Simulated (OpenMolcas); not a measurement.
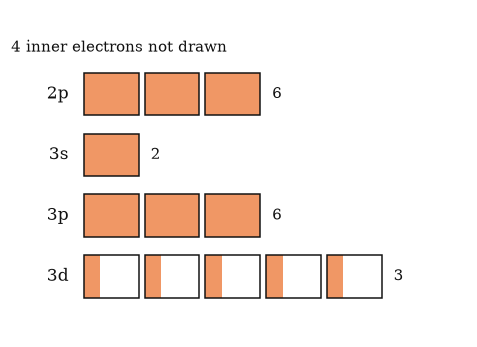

Fig. 1: The outer shells of the leading configuration of the lowest level: a box for each of the 2l + 1 orbitals, shaded by the share of the shell that is filled, with the electron count at the right.

## Run report: V²⁺, multiconfigurational calculation (part 1 of 2)

- system: V²⁺, among 6 point charges of −0.75 e at 1.8 Å, trigonal prism (D3h), axial distortion 0.99, whose field is part of the energies.
- method: state-averaged CASSCF, active space 3 electrons in the shell 3d, basis ANO-RCC-VDZP, DKH2 scalar Hamiltonian, spin-orbit coupling by RASSI with atomic mean-field integrals (OpenMolcas)

Results in brief:

- outcome: converged
- energy of the lowest spin-free term: −950.09512 hartree
- energy of the lowest spin-orbit level: −950.09525 hartree
- largest spread among components of a term: 0.0 cm⁻¹
- hardware: 1 thread of Arm Neoverse V1, 24 GiB of memory available, shared host
- wall time: 13 s

Remarks:

Without dynamic correlation the splittings between terms come out too large, often by 20 to 50 %. Limits: point charges lack covalency, field too small at true ligand charges.

Input:
```
&GATEWAY
Coord
1

V 0.0 0.0 0.0
Basis=ANO-RCC-VDZP
Group=NoSym
NoMove
AngMom=0.0 0.0 0.0
AMFI
XField
6 Angstrom 0
1.350387 0.000000 1.190149 -0.750000
-0.675193 1.169469 1.190149 -0.750000
-0.675193 -1.169469 1.190149 -0.750000
1.350387 0.000000 -1.190149 -0.750000
-0.675193 1.169469 -1.190149 -0.750000
-0.675193 -1.169469 -1.190149 -0.750000
&SEWARD
&RASSCF
FileOrb=start.orb
Symmetry=1
Spin=4
nActEl=3 0 0
Inactive=9
Ras2=5
CIRoot=10 10 1
SDav=10
CIMx=300
Iter=120 100
PrWF=0.3
OrbListing=Nothing
MaxOrb=0
>>> COPY $Project.JobIph JOB001
&RASSCF
FileOrb=start.orb
Symmetry=1
Spin=2
nActEl=3 0 0
Inactive=9
Ras2=5
CIRoot=40 40 1
SDav=40
CIMx=300
Iter=120 100
PrWF=0.3
OrbListing=Nothing
MaxOrb=0
>>> COPY $Project.JobIph JOB002
&RASSI
NrOfJobIphs=2 10 40
1 2 3 4 5 6 7 8 9 10
1 2 3 4 5 6 7 8 9 10 11 12 13 14 15 16 17 18 19 20 21 22 23 24 25 26 27
28 29 30 31 32 33 34 35 36 37 38 39 40
IphNames
JOB001
JOB002
EJob
SpinOrbit
DIPRint=1.0
SOCoupling=1000.0
Subsets=2
Property=9
'ANGMOM' 1 'ANGMOM' 2 'ANGMOM' 3 'MLTPL  1' 1 'MLTPL  1' 2 'MLTPL  1' 3
'AMFI' 1 'AMFI' 2 'AMFI' 3
SOProperty=3
'ANGMOM' 1 'ANGMOM' 2 'ANGMOM' 3
```

The file start.orb holds starting orbitals from an earlier step. A driver script formed the levels outside the program, from RASSI's spin-orbit matrix and the active-space energies, averaged over the components of each term or state.

Launched with:
```bash
OMP_NUM_THREADS=1 MOLCAS_MEM=1689 MOLCAS_PROJECT=a pymolcas a.inp > a.log  # once for each step of the input, in one work folder
```

Output (extracts):
```
--- SEWARD ---
Basis set label: V.ANO-RCC...5S4P2D1F.

      Electronic valence basis set:
      ------------------
      Associated Effective Charge  23.000000 au
      Associated Actual Charge     23.000000 au
      Nuclear Model: Point charge

      Shell  nPrim  nBasis  Cartesian Spherical Contaminant
         s      21       5        X
         p      15       4        X
         d      10       2                 X
         f       6       1                 X
                  Relativistic Douglas-Kroll-Hess integrals:
                    - DKH order of Hamiltonian: 2
                    - DKH order of Properties : 0
                  Atomic mean-field integrals
--- RASSCF ---
Wave function specifications:
      -----------------------------

      Number of closed shell electrons          18
      Number of electrons in active shells       3
      Max number of holes in RAS1 space          0
      Max nr of electrons in RAS3 space          0
      Number of inactive orbitals                9
      Number of active orbitals                  5
      Number of secondary orbitals              20
      Spin quantum number                      1.5
      State symmetry                             1
Orbital specifications:
      -----------------------

      Symmetry species                           1
                                                 a
      Frozen orbitals                            0
      Inactive orbitals                          9
      Active orbitals                            5
      RAS1 orbitals                              0
      RAS2 orbitals                              5
      RAS3 orbitals                              0
      Secondary orbitals                        20
      Deleted orbitals                           0
      Number of basis functions                 34
      Number of CSFs                            10
      Number of root(s) required                10
      Iter CI   SX   CI       RASSCF       Energy    max ROT     max BLB   max BLB  Level Ln srch  Step   QN
          iter iter root      energy       change     param      element    value   shift minimum  type update
 Nr of preliminary CI iterations:   1
        1   1    8    0  -950.01449462    0.00E+00   9.66E-02    9  22 1 -1.34E-01*  0.57   0.00    SX    NO
        2   1    8    0  -950.05114868   -3.67E-02*  2.40E-02    7  20 1  6.37E-02*  0.67   0.00    SX    NO
        3   1    7    0  -950.05427373   -3.13E-03*  1.79E-02   11  24 1  7.71E-03*  0.66   0.00    SX    NO
        4   1    7    0  -950.05504866   -7.75E-04*  1.39E-02   12  15 1  5.30E-03*  0.66   0.00    SX    NO
        5   1    7    0  -950.05535204   -3.03E-04*  1.97E-02   12  15 1  4.04E-03*  0.66   2.50    LS   YES
        6   1    7    0  -950.05557088   -2.19E-04*  1.35E-02    7  20 1 -3.92E-03*  0.66   1.38    QN   YES
        7   1    7    0  -950.05562694   -5.61E-05*  9.11E-03    7  20 1 -2.00E-03*  0.66   1.49    QN   YES
        8   1    7    0  -950.05564623   -1.93E-05*  3.88E-03   14  17 1 -4.19E-04*  0.66   1.39    QN   YES
        9   1    6    0  -950.05565115   -4.92E-06*  1.82E-03    7  20 1  3.55E-04*  0.66   1.43    QN   YES
       10   1    6    0  -950.05565279   -1.63E-06*  1.15E-03    7  20 1  3.58E-04*  0.66   1.53    QN   YES
       11   1    5    0  -950.05565339   -5.98E-07* -4.75E-04    7  20 1  1.34E-04*  0.66   1.33    QN   YES
       12   1    5    0  -950.05565349   -1.05E-07* -1.78E-04   12  16 1  3.27E-05   0.66   1.27    QN   YES
       13   1    5    0  -950.05565351   -1.61E-08*  1.38E-04    7  20 1 -2.18E-05   0.66   1.44    QN   YES
       14   1    5    0  -950.05565351   -5.72E-09  -1.00E-04    7  20 1 -1.48E-05   0.66   1.53    QN   YES
      Convergence after 14 iterations
       15   1    5    0  -950.05565352   -1.99E-09  -1.00E-04    7  17 1  7.81E-06   0.66   1.53    QN   YES
      Natural orbitals and occupation numbers for root  1
      sym 1:   0.932552   0.067448   1.000000   0.067448   0.932552
      Natural orbitals and occupation numbers for root  2
      sym 1:   0.253329   0.253329   0.746671   0.746671   1.000000
      Natural orbitals and occupation numbers for root  3
      sym 1:   1.000000   0.746669   0.253331   0.253331   0.746669
::    RASSCF root number  1 Total energy:   -950.09511676
::    RASSCF root number  2 Total energy:   -950.08101299
::    RASSCF root number  3 Total energy:   -950.08101298
::    RASSCF root number  4 Total energy:   -950.07566171
::    RASSCF root number  5 Total energy:   -950.07557947
::    RASSCF root number  6 Total energy:   -950.06031795
::    RASSCF root number  7 Total energy:   -950.06031795
::    RASSCF root number  8 Total energy:   -950.01771005
::    RASSCF root number  9 Total energy:   -950.01771003
::    RASSCF root number 10 Total energy:   -949.99209528
--- RASSCF ---
Wave function specifications:
      -----------------------------

      Number of closed shell electrons          18
      Number of electrons in active shells       3
      Max number of holes in RAS1 space          0
      Max nr of electrons in RAS3 space          0
      Number of inactive orbitals                9
      Number of active orbitals                  5
      Number of secondary orbitals              20
      Spin quantum number                      0.5
      State symmetry                             1
Orbital specifications:
      -----------------------

      Symmetry species                           1
                                                 a
      Frozen orbitals                            0
      Inactive orbitals                          9
      Active orbitals                            5
      RAS1 orbitals                              0
      RAS2 orbitals                              5
      RAS3 orbitals                              0
      Secondary orbitals                        20
      Deleted orbitals                           0
      Number of basis functions                 34
      Number of CSFs                            40
      Number of root(s) required                40
      Iter CI   SX   CI       RASSCF       Energy    max ROT     max BLB   max BLB  Level Ln srch  Step   QN
          iter iter root      energy       change     param      element    value   shift minimum  type update
 Nr of preliminary CI iterations:   1
        1   1    7    0  -949.96244424    0.00E+00   1.59E-02   13  26 1 -1.25E-02*  0.65   0.00    SX    NO
        2   1    7    0  -949.96357334   -1.13E-03*  4.74E-03    7  20 1 -1.23E-02*  0.64   0.00    SX    NO
        3   1    7    0  -949.96375897   -1.86E-04*  4.29E-03    7  20 1 -3.47E-03*  0.64   0.00    SX    NO
        4   1    7    0  -949.96381390   -5.49E-05*  3.69E-03    7  20 1 -1.85E-03*  0.63   0.00    SX    NO
        5   1    7    0  -949.96384005   -2.62E-05*  5.42E-03   12  15 1  9.30E-04*  0.63   2.50    LS   YES
        6   1    6    0  -949.96386567   -2.56E-05*  6.12E-03   12  15 1  7.02E-04*  0.63   2.16    LS   YES
        7   1    7    0  -949.96387604   -1.04E-05*  3.89E-03    8  21 1  2.19E-03*  0.63   1.02    QN   YES
        8   1    7    0  -949.96389094   -1.49E-05*  5.71E-03    9  22 1  1.34E-03*  0.63   2.50    LS   YES
        9   1    6    0  -949.96390367   -1.27E-05*  3.70E-03   14  17 1 -3.56E-04*  0.63   1.66    LS   YES
       10   1    7    0  -949.96390606   -2.39E-06*  1.08E-03    7  20 1 -7.74E-04*  0.63   1.01    QN   YES
       11   1    6    0  -949.96390864   -2.57E-06*  1.49E-03   14  17 1 -2.77E-04*  0.63   2.39    LS   YES
       12   1    6    0  -949.96390995   -1.31E-06*  1.26E-03    9  22 1  6.38E-04*  0.63   1.01    QN   YES
       13   1    5    0  -949.96391104   -1.09E-06* -5.33E-04    9  22 1  1.60E-04*  0.63   1.32    QN   YES
       14   1    5    0  -949.96391114   -1.02E-07* -1.21E-04    7  17 1  3.85E-05   0.63   1.13    QN   YES
       15   1    5    0  -949.96391115   -1.33E-08* -1.39E-04    5  22 1  1.52E-05   0.63   2.18    QN   YES
       16   1    4    0  -949.96391116   -1.03E-08*  2.96E-05    7  17 1 -2.29E-05   0.63   1.19    QN   YES
       17   1    4    0  -949.96391116   -1.09E-09   7.60E-06    7  17 1 -1.19E-05   0.63   1.38    QN   YES
      Convergence after 17 iterations
       18   1    4    0  -949.96391116   -1.59E-10   7.60E-06    7  17 1 -1.58E-06   0.63   1.38    QN   YES
      Natural orbitals and occupation numbers for root  1
      sym 1:   0.058944   0.971257   0.929671   0.053677   0.986450
      Natural orbitals and occupation numbers for root  2
      sym 1:   0.053677   0.989435   0.931132   0.058944   0.966812
      Natural orbitals and occupation numbers for root  3
      sym 1:   0.131143   0.875415   1.403933   0.138456   0.451054
::    RASSCF root number  1 Total energy:   -950.02522809
::    RASSCF root number  2 Total energy:   -950.02522809
::    RASSCF root number  3 Total energy:   -950.02057836
::    RASSCF root number  4 Total energy:   -950.02057836
::    RASSCF root number  5 Total energy:   -950.01686701
::    RASSCF root number  6 Total energy:   -950.01592758
::    RASSCF root number  7 Total energy:   -950.01545037
::    RASSCF root number  8 Total energy:   -950.00962071
::    RASSCF root number  9 Total energy:   -950.00962070
::    RASSCF root number 10 Total energy:   -950.00349645
::    RASSCF root number 11 Total energy:   -950.00256452
::    RASSCF root number 12 Total energy:   -950.00256452
::    RASSCF root number 13 Total energy:   -949.99671666
::    RASSCF root number 14 Total energy:   -949.99671665
::    RASSCF root number 15 Total energy:   -949.99202528
::    RASSCF root number 16 Total energy:   -949.99164007
::    RASSCF root number 17 Total energy:   -949.98854209
::    RASSCF root number 18 Total energy:   -949.98854209
::    RASSCF root number 19 Total energy:   -949.98683412
::    RASSCF root number 20 Total energy:   -949.98683412
::    RASSCF root number 21 Total energy:   -949.98246456
::    RASSCF root number 22 Total energy:   -949.98246456
::    RASSCF root number 23 Total energy:   -949.97715831
::    RASSCF root number 24 Total energy:   -949.97138808
::    RASSCF root number 25 Total energy:   -949.97138808
::    RASSCF root number 26 Total energy:   -949.97007781
::    RASSCF root number 27 Total energy:   -949.96916992
::    RASSCF root number 28 Total energy:   -949.96916990
::    RASSCF root number 29 Total energy:   -949.93394990
::    RASSCF root number 30 Total energy:   -949.93282160
```

(Continued in part 2.)
